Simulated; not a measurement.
## Geometry relaxation, with input and output: Hf$_{4}$AsN$_{3}$ (part 1 of 2)

Hf$_{4}$AsN$_{3}$ (8 atoms in the cell), computed with DFT r2SCAN, scalar-relativistic, plane waves, PAW, no spin polarisation.

The structure derives from a Materials Project entry. It belongs to a series of runs on one base structure; here: 1 of 4 N sites taken by As, cell and atoms relaxed. Figures and captions count atoms from 1; the log counts them from 0 in places.

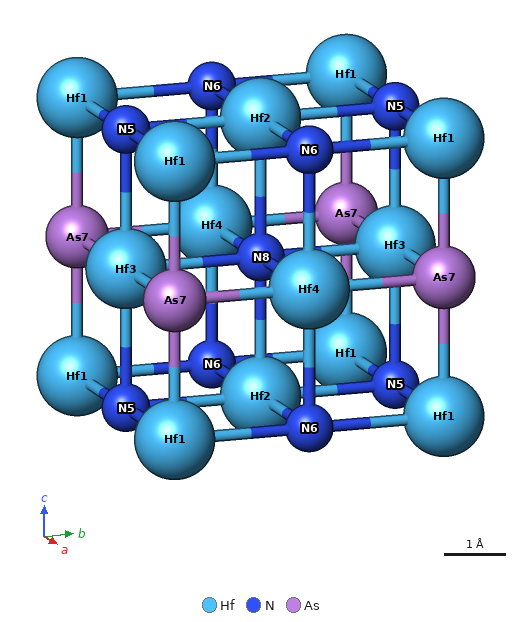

Fig. 1: The input geometry (ball-and-stick view of the cell of the calculation, seen slightly off an axis; atoms are numbered from 1 in the order of the input). Near neighbours in the crystal (not all of them lie inside the picture): Hf has 2 As at 2.37 Å and 4 N at 2.37 Å; Hf has 6 N at 2.37 Å; N has 6 Hf at 2.37 Å; As has 6 Hf at 2.37 Å.

**Input**
```yaml
crystal:
  lattice:
    - [4.7440529882, 0.0, 0.0]
    - [0.0, -4.7440529882, 0.0]
    - [0.0, 0.0, -4.7440529882]
  atoms:
    - { symbol: Hf, position: [0.0, 0.0, 0.0] }
    - { symbol: Hf, position: [0.5, 0.5, 0.0] }
    - { symbol: Hf, position: [0.5, 0.0, 0.5] }
    - { symbol: Hf, position: [0.0, 0.5, 0.5] }
    - { symbol: "N", position: [0.5, 0.0, 0.0] }
    - { symbol: "N", position: [0.0, 0.5, 0.0] }
    - { symbol: As, position: [0.0, 0.0, 0.5] }
    - { symbol: "N", position: [0.5, 0.5, 0.5] }
basis:
  ecutwfc: 500
kpoints:
  mp_grid: { grid: [8, 8, 8] }
hamiltonian:
  xc: r2scan
scf:
  occupations: { method: gaussian, width: 0.1 }
output:
  forces: true
  stress: true
  eigenvalues: true
relax:
  adjacent_minimum: "off"
  f_tol: 0.015
  max_steps: 60
  cell: { stress_tol: 0.15 }
```

Hardware: 1 thread of Arm Neoverse V2, 24 GiB of memory available, shared host.

Launched with:
```bash
dft run input.yaml --threads 1 --pin off --max-ram 2560MiB --backend cpu --events-out ev --progress --plain --runs-dir out
```

**What the program printed**
```
Engine: dft, aarch64-unknown-linux-gnu
Pseudopotentials: kind: paw
Pseudopotential: Hf, paw, valence charge 26, recommended cutoff 500 eV (meta_gga), Hf.paw
Pseudopotential: N, paw, valence charge 5, recommended cutoff 500 eV (meta_gga), N.paw
Pseudopotential: As, paw, valence charge 15, recommended cutoff 500 eV (meta_gga), As.paw
Functional definition: r2SCAN
  parameter k0 = 0.174
  parameter k1 = 0.065
  parameter a1 = 4.9479
  exchange = r2scan_x(k0 = k0, k1 = k1, a1 = a1)
  correlation = r2scan_c
Crystal: 8 atoms, lattice volume = 106.770 Å³
Basis set: ecut = 500 eV, 2721 PW (Γ), exchange–correlation on 144×144×144 points (64 copies of the dense FFT grid, shifted against one another)
Bands: 81, of which v1, the nominal top of the filled ones, is band 67 counted from 1 (66 counted from 0)
Symmetry: 48 space group operations
Space group: Pm-3m (ITA 221), of the structure as read, at distance tolerance 4.7e-5 Å
k-points: 35 of 512
Non-local potential: Hf, projectors of the file, l = 0: 3, l = 1: 2, l = 2: 2, l = 3: 3
Non-local potential: N, projectors of the file, l = 0: 2, l = 1: 2, l = 2: 1
Non-local potential: As, projectors of the file, l = 0: 2, l = 1: 2, l = 2: 3, l = 3: 1
PAW form: soft (Blöchl's): semilocal exchange-correlation on the pseudo side does not see the compensation charge
PAW frozen core: Hf, regenerated for the run's functional (the file was generated under x = pbe(κ = 0.804, μ = 0.2195149727645171), c = pbe(β = 0.06672455060314922))
PAW frozen core: N, regenerated for the run's functional (the file was generated under x = pbe(κ = 0.804, μ = 0.2195149727645171), c = pbe(β = 0.06672455060314922))
PAW frozen core: As, regenerated for the run's functional (the file was generated under x = pbe(κ = 0.804, μ = 0.2195149727645171), c = pbe(β = 0.06672455060314922))
PAW one-centre angular grid: Hf, 974 points (default); XC on 160 Gauss nodes
PAW one-centre angular grid: N, 302 points (default); XC on 160 Gauss nodes
PAW one-centre angular grid: As, 590 points (default); XC on 160 Gauss nodes
Initial density: superposition of atomic densities (neutral atoms: chi_scale 0, normalization atom), corrected by the library's trained network
Initial wavefunctions: pseudopotential atomic-orbital guess
Functional: x = r2scan, c = r2scan; τ floored in thin density (d = 2e-4 eV/Å³)
SCF iter   1: F=—  HF=-68960.139175 eV  |F-HF|=—  |Δ(HF+E_count)|=         —  Δρ=1.05e-2  dr2=1.28e-1  dr2_τ=3.72e-1  ethr=1.77e-3  ⟨swp⟩=5.2  Hψ=8819  notcnv=0  defer=19
preconditioner: auto → Kerker (q_TF=auto, 2.834 Å⁻¹)  [metal: Δε(μ)=0.039 eV  Ē_g=20.387 eV  σ=0.100 eV  W_gap=0.22  n_scr=32 (ndim 8)  ℏωp=40.3 eV  f_vac=0.000  D(μ)=3.11/eV (n_scr^D=26)]
SCF iter   2: F=—  HF=-68960.301835 eV  |F-HF|=—  |Δ(HF+E_count)|=   1.63e-1  Δρ=6.71e-3  dr2=6.56e-2  dr2_τ=3.45e-3  ethr=9.58e-5  ⟨swp⟩=2.0  Hψ=5853  notcnv=0  defer=272
SCF iter   3: F=—  HF=-68960.295496 eV  |F-HF|=—  |Δ(HF+E_count)|=   6.34e-3  Δρ=4.49e-3  dr2=2.58e-2  dr2_τ=1.14e-3  ethr=4.90e-5  ⟨swp⟩=2.0  Hψ=3779  notcnv=0  defer=272
SCF iter   4: F=—  HF=-68960.295716 eV  |F-HF|=—  |Δ(HF+E_count)|=   2.20e-4  Δρ=2.33e-3  dr2=8.97e-3  dr2_τ=2.69e-4  ethr=1.92e-5  ⟨swp⟩=2.0  Hψ=4587  notcnv=0  defer=272
SCF iter   5: F=—  HF=-68960.294402 eV  |F-HF|=—  |Δ(HF+E_count)|=   1.31e-3  Δρ=5.28e-4  dr2=6.29e-4  dr2_τ=2.59e-5  ethr=6.69e-6  ⟨swp⟩=2.0  Hψ=4871  notcnv=0  defer=270
SCF iter   6: F=—  HF=-68960.294361 eV  |F-HF|=—  |Δ(HF+E_count)|=   4.11e-5  Δρ=2.84e-4  dr2=1.35e-4  dr2_τ=2.76e-6  ethr=4.69e-7  ⟨swp⟩=2.0  Hψ=4306  notcnv=0  defer=270
SCF iter   7: F=—  HF=-68960.294399 eV  |F-HF|=—  |Δ(HF+E_count)|=   3.84e-5  Δρ=1.44e-4  dr2=3.91e-5  dr2_τ=1.52e-6  ethr=1.01e-7  ⟨swp⟩=2.0  Hψ=4936  notcnv=0  defer=270
SCF iter   8: F=—  HF=-68960.294408 eV  |F-HF|=—  |Δ(HF+E_count)|=   8.24e-6  Δρ=5.98e-5  dr2=3.16e-6  dr2_τ=2.32e-7  ethr=2.92e-8  ⟨swp⟩=2.0  Hψ=4896  notcnv=0  defer=270
SCF iter   9: F=—  HF=-68960.294409 eV  |F-HF|=—  |Δ(HF+E_count)|=   1.71e-6  Δρ=4.00e-5  dr2=2.15e-6  dr2_τ=1.69e-7  ethr=2.36e-9  ⟨swp⟩=2.0  Hψ=4887  notcnv=0  defer=270
SCF iter  10: F=-68960.294409 eV  HF=-68960.294409 eV  |F-HF|=2.79e-8  |Δ(HF+E_count)|=   2.63e-7  Δρ=5.97e-6  dr2=4.11e-8  dr2_τ=1.25e-9  ethr=7.46e-11  ⟨swp⟩=8.2  Hψ=13789  notcnv=0
SCF 1 converged in 10 iterations: F = -68960.294409 eV  dr2 = 4.11e-8
  greatest PAW one-centre occupation: 0.999 electrons in one spin orbital (limit 2), on the As atom at site 6 (counted from 0), in its partial waves of l = 2
relax step   1: F+E_penalty+E_count = -68960.29440899 eV  Δ(F+E_penalty+E_count) = +0.000e0 eV  max|allowed force component| = 6.833e-29 eV/Å  Δτ_max = 0.0000 Å  P = +7.477 GPa  Ω = 106.770 Å³  (10 SCF iters, dr2 threshold 1.00e-7 eV, accepted)
Crystal: 8 atoms, lattice volume = 112.704 Å³
Basis set: ecut = 500 eV, 2897 PW (Γ), exchange–correlation on 144×144×144 points (64 copies of the dense FFT grid, shifted against one another)
Initial density: handed on by an earlier stage of this run
Initial wavefunctions: those handed on with the density
iter 1 solved again at ethr=1.53e-5 eV; its pass at ethr=3.10e-3 eV (dr2=2.05e-2 eV) is discarded
SCF iter   1: F=—  HF=-68960.081961 eV  |F-HF|=—  |Δ(HF+E_count)|=         —  Δρ=3.44e-3  dr2=2.07e-2  dr2_τ=2.33e-1  ethr=1.53e-5  ⟨swp⟩=2.3  Hψ=14327  notcnv=0
preconditioner: auto → Kerker (q_TF=auto, 2.808 Å⁻¹)  [metal: Δε(μ)=0.052 eV  Ē_g=20.021 eV  σ=0.100 eV  W_gap=0.29  n_scr=32 (ndim 8)  ℏωp=39.3 eV  f_vac=0.000  D(μ)=3.39/eV (n_scr^D=26)]
SCF iter   2: F=—  HF=-68960.343467 eV  |F-HF|=—  |Δ(HF+E_count)|=   2.62e-1  Δρ=3.08e-3  dr2=1.37e-2  dr2_τ=9.16e-4  ethr=1.53e-5  ⟨swp⟩=2.1  Hψ=5676  notcnv=0
SCF iter   3: F=—  HF=-68960.341422 eV  |F-HF|=—  |Δ(HF+E_count)|=   2.05e-3  Δρ=1.28e-3  dr2=3.31e-3  dr2_τ=2.95e-4  ethr=1.02e-5  ⟨swp⟩=2.0  Hψ=4427  notcnv=0
SCF iter   4: F=—  HF=-68960.341587 eV  |F-HF|=—  |Δ(HF+E_count)|=   1.65e-4  Δρ=5.74e-4  dr2=7.36e-4  dr2_τ=3.65e-5  ethr=2.47e-6  ⟨swp⟩=2.0  Hψ=4938  notcnv=0
SCF iter   5: F=—  HF=-68960.341723 eV  |F-HF|=—  |Δ(HF+E_count)|=   1.37e-4  Δρ=3.93e-4  dr2=2.66e-4  dr2_τ=1.01e-5  ethr=5.49e-7  ⟨swp⟩=2.0  Hψ=5062  notcnv=0
SCF iter   6: F=—  HF=-68960.341570 eV  |F-HF|=—  |Δ(HF+E_count)|=   1.54e-4  Δρ=3.22e-4  dr2=1.30e-4  dr2_τ=7.89e-6  ethr=1.98e-7  ⟨swp⟩=2.0  Hψ=5165  notcnv=0
SCF iter   7: F=—  HF=-68960.341583 eV  |F-HF|=—  |Δ(HF+E_count)|=   1.30e-5  Δρ=1.31e-4  dr2=2.39e-5  dr2_τ=1.28e-6  ethr=9.73e-8  ⟨swp⟩=2.0  Hψ=5033  notcnv=0
SCF iter   8: F=—  HF=-68960.341579 eV  |F-HF|=—  |Δ(HF+E_count)|=   3.35e-6  Δρ=5.75e-5  dr2=4.08e-6  dr2_τ=2.37e-7  ethr=1.78e-8  ⟨swp⟩=2.0  Hψ=5068  notcnv=0
SCF iter   9: F=—  HF=-68960.341580 eV  |F-HF|=—  |Δ(HF+E_count)|=   6.24e-7  Δρ=3.01e-5  dr2=1.27e-6  dr2_τ=6.43e-8  ethr=3.05e-9  ⟨swp⟩=2.0  Hψ=5053  notcnv=0
SCF iter  10: F=-68960.341580 eV  HF=-68960.341580 eV  |F-HF|=1.22e-7  |Δ(HF+E_count)|=   8.23e-8  Δρ=8.23e-6  dr2=7.38e-8  dr2_τ=9.98e-9  ethr=5.97e-10  ⟨swp⟩=7.1  Hψ=12245  notcnv=0
SCF 2 converged in 10 iterations: F = -68960.341580 eV  dr2 = 7.38e-8
relax step   2: F+E_penalty+E_count = -68960.34157981 eV  Δ(F+E_penalty+E_count) = -4.717e-2 eV  max|allowed force component| = 7.329e-29 eV/Å  Δτ_max = 0.0000 Å  P = -4.323 GPa  Ω = 112.704 Å³  energy of the carried Pulay correction = -1.174e-3 eV  (10 SCF iters, dr2 threshold 8.00e-7 eV, accepted)
Crystal: 8 atoms, lattice volume = 110.455 Å³
Basis set: ecut = 500 eV, 2801 PW (Γ), exchange–correlation on 144×144×144 points (64 copies of the dense FFT grid, shifted against one another)
iter 1 solved again at ethr=1.90e-6 eV; its pass at ethr=3.10e-3 eV (dr2=2.55e-3 eV) is discarded
SCF iter   1: F=—  HF=-68960.334649 eV  |F-HF|=—  |Δ(HF+E_count)|=         —  Δρ=1.20e-3  dr2=2.45e-3  dr2_τ=3.09e-2  ethr=1.90e-6  ⟨swp⟩=2.0  Hψ=12821  notcnv=0
preconditioner: auto → Kerker (q_TF=auto, 2.818 Å⁻¹)  [metal: Δε(μ)=0.053 eV  Ē_g=20.053 eV  σ=0.100 eV  W_gap=0.29  n_scr=32 (ndim 8)  ℏωp=39.7 eV  f_vac=0.000  D(μ)=3.31/eV (n_scr^D=26)]
SCF iter   2: F=—  HF=-68960.374691 eV  |F-HF|=—  |Δ(HF+E_count)|=   4.00e-2  Δρ=1.13e-3  dr2=1.81e-3  dr2_τ=1.28e-4  ethr=1.83e-6  ⟨swp⟩=2.0  Hψ=5189  notcnv=0
SCF iter   3: F=—  HF=-68960.374450 eV  |F-HF|=—  |Δ(HF+E_count)|=   2.42e-4  Δρ=4.82e-4  dr2=4.50e-4  dr2_τ=4.52e-5  ethr=1.35e-6  ⟨swp⟩=2.0  Hψ=4438  notcnv=0
SCF iter   4: F=—  HF=-68960.374477 eV  |F-HF|=—  |Δ(HF+E_count)|=   2.77e-5  Δρ=2.12e-4  dr2=8.19e-5  dr2_τ=5.96e-6  ethr=3.36e-7  ⟨swp⟩=2.0  Hψ=4443  notcnv=0
SCF iter   5: F=—  HF=-68960.374496 eV  |F-HF|=—  |Δ(HF+E_count)|=   1.92e-5  Δρ=1.28e-4  dr2=2.45e-5  dr2_τ=1.20e-6  ethr=6.11e-8  ⟨swp⟩=2.0  Hψ=5181  notcnv=0
SCF iter   6: F=—  HF=-68960.374472 eV  |F-HF|=—  |Δ(HF+E_count)|=   2.45e-5  Δρ=7.93e-5  dr2=6.97e-6  dr2_τ=4.93e-7  ethr=1.83e-8  ⟨swp⟩=2.0  Hψ=5177  notcnv=0
SCF iter   7: F=—  HF=-68960.374475 eV  |F-HF|=—  |Δ(HF+E_count)|=   3.08e-6  Δρ=2.40e-5  dr2=8.40e-7  dr2_τ=7.15e-8  ethr=5.20e-9  ⟨swp⟩=2.0  Hψ=5183  notcnv=0
SCF iter   8: F=-68960.374475 eV  HF=-68960.374475 eV  |F-HF|=7.68e-8  |Δ(HF+E_count)|=   5.71e-8  Δρ=1.36e-5  dr2=2.15e-7  dr2_τ=2.05e-8  ethr=5.97e-10  ⟨swp⟩=6.9  Hψ=11981  notcnv=0
SCF 3 converged in 8 iterations: F = -68960.374475 eV  dr2 = 2.15e-7
relax step   3: F+E_penalty+E_count = -68960.37447481 eV  Δ(F+E_penalty+E_count) = -3.289e-2 eV  max|allowed force component| = 1.796e-29 eV/Å  Δτ_max = 0.0000 Å  P = -0.230 GPa  Ω = 110.455 Å³  energy of the carried Pulay correction = -7.364e-4 eV  (8 SCF iters, dr2 threshold 8.00e-7 eV, accepted)
Crystal: 8 atoms, lattice volume = 110.336 Å³
iter 1 solved again at ethr=6.88e-9 eV; its pass at ethr=3.10e-3 eV (dr2=9.22e-6 eV) is discarded
SCF iter   1: F=—  HF=-68960.374476 eV  |F-HF|=—  |Δ(HF+E_count)|=         —  Δρ=6.79e-5  dr2=8.31e-6  dr2_τ=8.90e-5  ethr=6.88e-9  ⟨swp⟩=2.0  Hψ=11689  notcnv=0
preconditioner: auto → Kerker (q_TF=auto, 2.818 Å⁻¹)  [metal: Δε(μ)=0.054 eV  Ē_g=20.064 eV  σ=0.100 eV  W_gap=0.29  n_scr=32 (ndim 8)  ℏωp=39.7 eV  f_vac=0.000  D(μ)=3.30/eV (n_scr^D=26)]
SCF iter   2: F=—  HF=-68960.374585 eV  |F-HF|=—  |Δ(HF+E_count)|=   1.09e-4  Δρ=5.87e-5  dr2=5.19e-6  dr2_τ=4.06e-7  ethr=6.20e-9  ⟨swp⟩=2.0  Hψ=5185  notcnv=0
SCF iter   3: F=—  HF=-68960.374584 eV  |F-HF|=—  |Δ(HF+E_count)|=   6.66e-7  Δρ=2.57e-5  dr2=1.48e-6  dr2_τ=9.91e-8  ethr=3.87e-9  ⟨swp⟩=2.0  Hψ=4426  notcnv=0
SCF iter   4: F=—  HF=-68960.374584 eV  |F-HF|=—  |Δ(HF+E_count)|=   8.51e-8  Δρ=1.12e-5  dr2=2.60e-7  dr2_τ=1.67e-8  ethr=1.10e-9  ⟨swp⟩=2.0  Hψ=4336  notcnv=0
SCF iter   5: F=—  HF=-68960.374584 eV  |F-HF|=—  |Δ(HF+E_count)|=   6.54e-8  Δρ=7.55e-6  dr2=8.92e-8  dr2_τ=3.78e-9  ethr=9.86e-11  ⟨swp⟩=5.5  Hψ=11089  notcnv=0
SCF iter   6: F=-68960.374584 eV  HF=-68960.374584 eV  |F-HF|=3.96e-9  |Δ(HF+E_count)|=   7.29e-8  Δρ=4.73e-6  dr2=2.55e-8  dr2_τ=1.60e-9  ethr=6.66e-11  ⟨swp⟩=4.0  Hψ=9846  notcnv=0
SCF 4 converged in 6 iterations: F = -68960.374584 eV  dr2 = 2.55e-8
relax step   4: F+E_penalty+E_count = -68960.37458404 eV  Δ(F+E_penalty+E_count) = -1.092e-4 eV  max|allowed force component| = 2.985e-29 eV/Å  Δτ_max = 0.0000 Å  P = -0.002 GPa  Ω = 110.336 Å³  energy of the carried Pulay correction = -7.131e-4 eV  (6 SCF iters, dr2 threshold 1.32e-7 eV, accepted)
Initial wavefunctions: pseudopotential atomic-orbital guess (no wavefunctions were taken with the density)
iter 1 solved again at ethr=1.45e-8 eV; its pass at ethr=3.10e-3 eV (dr2=1.95e-5 eV) is discarded
SCF iter   1: F=—  HF=-68960.375309 eV  |F-HF|=—  |Δ(HF+E_count)|=         —  Δρ=4.56e-5  dr2=1.86e-7  dr2_τ=6.17e-7  ethr=1.45e-8  ⟨swp⟩=3.9  Hψ=17188  notcnv=0
preconditioner: auto → Kerker (q_TF=auto, 2.818 Å⁻¹)  [metal: Δε(μ)=0.054 eV  Ē_g=20.065 eV  σ=0.100 eV  W_gap=0.29  n_scr=32 (ndim 8)  ℏωp=39.7 eV  f_vac=0.000  D(μ)=3.30/eV (n_scr^D=26)]
SCF iter   2: F=—  HF=-68960.375313 eV  |F-HF|=—  |Δ(HF+E_count)|=   3.08e-6  Δρ=2.40e-5  dr2=5.45e-8  dr2_τ=1.22e-7  ethr=1.39e-10  ⟨swp⟩=2.1  Hψ=5192  notcnv=0
SCF iter   3: F=—  HF=-68960.375314 eV  |F-HF|=—  |Δ(HF+E_count)|=   1.24e-6  Δρ=9.05e-6  dr2=9.75e-9  dr2_τ=1.68e-8  ethr=4.06e-11  ⟨swp⟩=2.0  Hψ=4855  notcnv=0
SCF iter   4: F=—  HF=-68960.375314 eV  |F-HF|=—  |Δ(HF+E_count)|=   1.72e-7  Δρ=1.03e-6  dr2=9.69e-10  dr2_τ=1.77e-10  ethr=7.27e-12  ⟨swp⟩=2.0  Hψ=5158  notcnv=0
SCF iter   5: F=-68960.375314 eV  HF=-68960.375314 eV  |F-HF|=5.09e-10  |Δ(HF+E_count)|=  2.18e-10  Δρ=5.89e-7  dr2=3.33e-10  dr2_τ=3.65e-11  ethr=1.00e-12  ⟨swp⟩=5.0  Hψ=10669  notcnv=0
SCF 5 converged in 5 iterations: F = -68960.375314 eV  dr2 = 3.33e-10
relax step   5: F+E_penalty+E_count = -68960.37531396 eV  Δ(F+E_penalty+E_count) = -7.299e-4 eV  max|allowed force component| = 1.583e-29 eV/Å  Δτ_max = 0.0000 Å  P = +0.001 GPa  Ω = 110.336 Å³  stress off target by 8.74e-4 GPa  SCF on the basis re-selected at this cell (its energy is not comparable with the rows above)  (5 SCF iters)
```

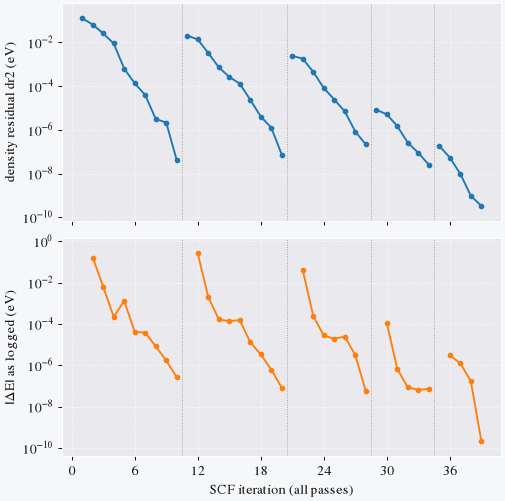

Fig. 2: Convergence of the self-consistent field: density residual dr2 and size of the energy change against the SCF iteration. The dotted lines part the SCF passes of the relaxation: geometry steps, rejected trials and re-solves on a re-selected basis. The 5 passes take 5 to 10 iterations each, 39 in all.

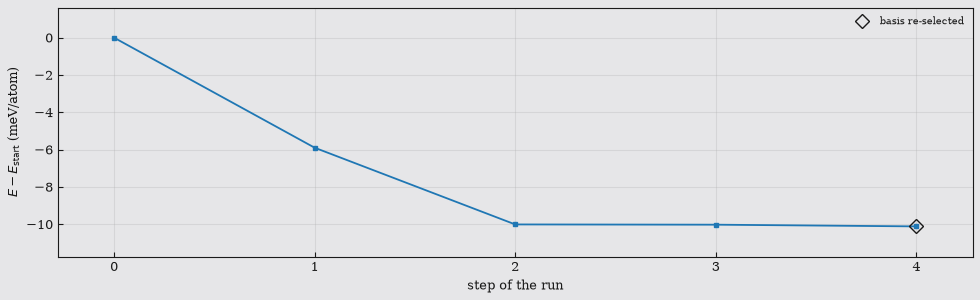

Fig. 3: Progress of the relaxation, step by step (the first geometry is step 0 here and step 1 in the log).

Cost: the r2SCAN cell relaxation behind this (8 atoms in its input) took 3.3 min of wall time on one thread of Arm Neoverse V2. The machine was shared, so the time is rough. The program was a development build.
